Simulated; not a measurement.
# How the atoms sit in Sb₂O₃

Sb₂O₃, orthorhombic, space group Pccn (No. 56), with a = 4.931 Å, b = 12.336 Å and c = 5.402 Å. The picture shows the structure after relaxing cell and atoms with PBEsol.

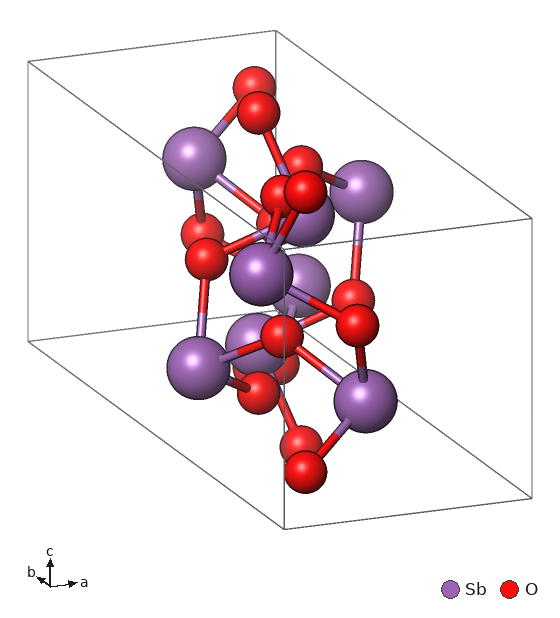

The frame is the conventional cell. Atoms beyond the cell are drawn where they complete the neighbours of those inside.

**How many O atoms surround each Sb, and how far away?** Three O, 2.01–2.06 Å away.

**And seen from O: to which atoms is it bound?** To two Sb.

**Which formula do these two numbers give?** Each Sb has 3 bonds to O and each O has 2 to Sb, so there are 3/2 O for each Sb: Sb₂O₃.

The run (cell relaxation, PBEsol, Sb2O3, 20 atoms, k-mesh 6×3×5, cutoff 420 eV) took 2 min on 4 threads of Arm Neoverse V2, shared host.
